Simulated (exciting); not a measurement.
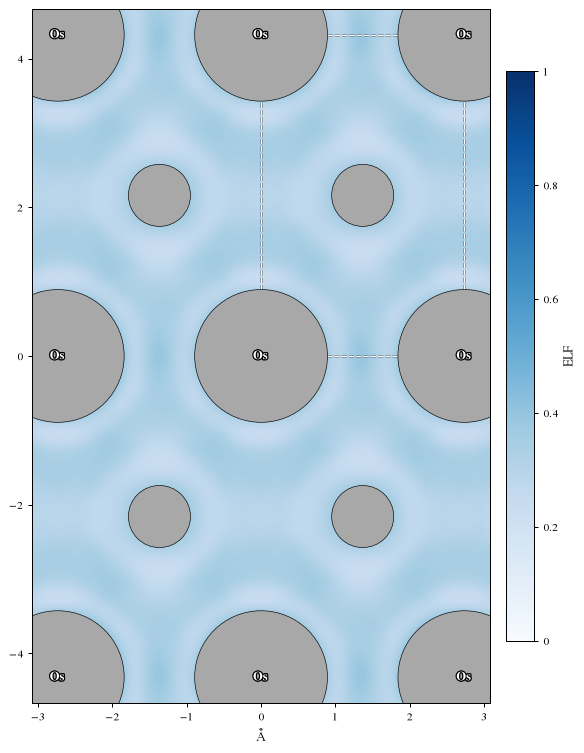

Os. ELF on the (010) plane of the conventional cell. Grey discs cover the atomic cores.

Space group P6₃/mmc.

All numbers below come from Kohn-Sham DFT of a periodic cell, BLYP, all-electron LAPW+lo, shipped species files (exciting).

Read the bonding off the picture.

Answer. The section cuts through Os sites.
Atoms just off the plane (Os, 0.8 Å away) can leave unmarked features too.
Os–Os (2.73 Å): the ELF is about 0.40 at the midpoint (no shared electron pair shows on this line).

Cost: the exciting run behind this (2 atoms in its input) took 2.4 min on one thread of Arm Neoverse V2. The host was shared with other jobs.
